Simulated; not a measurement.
# SnS2 (P-3m1): refractive index against wavelength

The refractive index of SnS2 (P-3m1) along x below the direct gap (1.94 eV on the mesh) is read from one computed spectrum, n = √(Re ε). x, y and z are the Cartesian axes of the input cell.

Cell: a, b, c = 3.639, 3.639, 5.868 Å (primitive vectors), 3 atoms.

Method: PBE, independent particles, k-mesh 9×9×5 with interpolation inside its cells, Gaussian parameter 0.1 eV.

Launch of the response step: `dft run input.yaml --threads 4 --pin off --max-ram 8192MiB --backend cpu --events-out ev --progress --plain --runs-dir out`. The run took 50 s, on 4 threads of Arm Neoverse V1, with other jobs on the host.

| wavelength (nm) | photon energy E (eV) | n |
| --- | --- | --- |
| 3000 | 0.413 | 3.0073 |
| 2000 | 0.620 | 3.0221 |
| 1550 | 0.800 | 3.0405 |
| 1310 | 0.946 | ? |
| 1064 | 1.165 | 3.0971 |

In the single-oscillator model n² − 1 = E₀E_d/(E₀² − E²), so 1/(n² − 1) = E₀/E_d − E²/(E₀E_d) is linear in E².

Working, on the rows shown:

| x = E² (eV²) | y = 1/(n² − 1) |
| --- | --- |
| 0.170801 | 0.124319 |
| 0.384302 | 0.122955 |
| 0.639837 | 0.121291 |
| 1.35784 | 0.116387 |

Means: x̄ = 0.6382, ȳ = 0.12124. Σ(x − x̄)(y − ȳ) = -0.005367, Σ(x − x̄)² = 0.8008. Slope = -0.005367 / 0.8008 = -0.006701; intercept = ȳ − slope · x̄ = 0.12551. Turned back into n, the line misses the rows shown by at most 0.00072.

Q: Predict the last column of the withheld row from the fit.

A: At x = 0.89576 the line gives y = 0.11951, that is 3.0606. The run gave 3.0598, so the interpolation is off by 0.00082, 0.9 % of the range in the table.

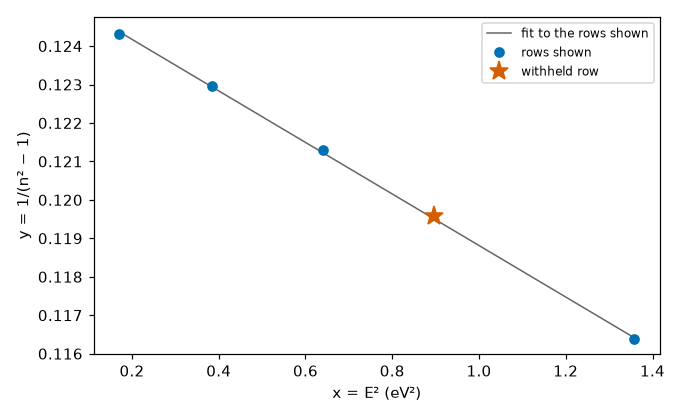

Refitted with all rows, the slope is -0.006684 and the intercept 0.12552. These give E₀ = √(intercept/−slope) = 4.33 eV and E_d = E₀/intercept = 34.5 eV; E₀ is 2.2 times the direct gap. The electronic limit at long wavelengths, without lattice vibrations, is n = √(1 + 1/intercept) = 2.995. The cell comes from an older database entry, whose edges can be off by a per cent or so. Excitons are left out and so are local fields; PBE gaps are as a rule too small. Spin-orbit coupling is left out.
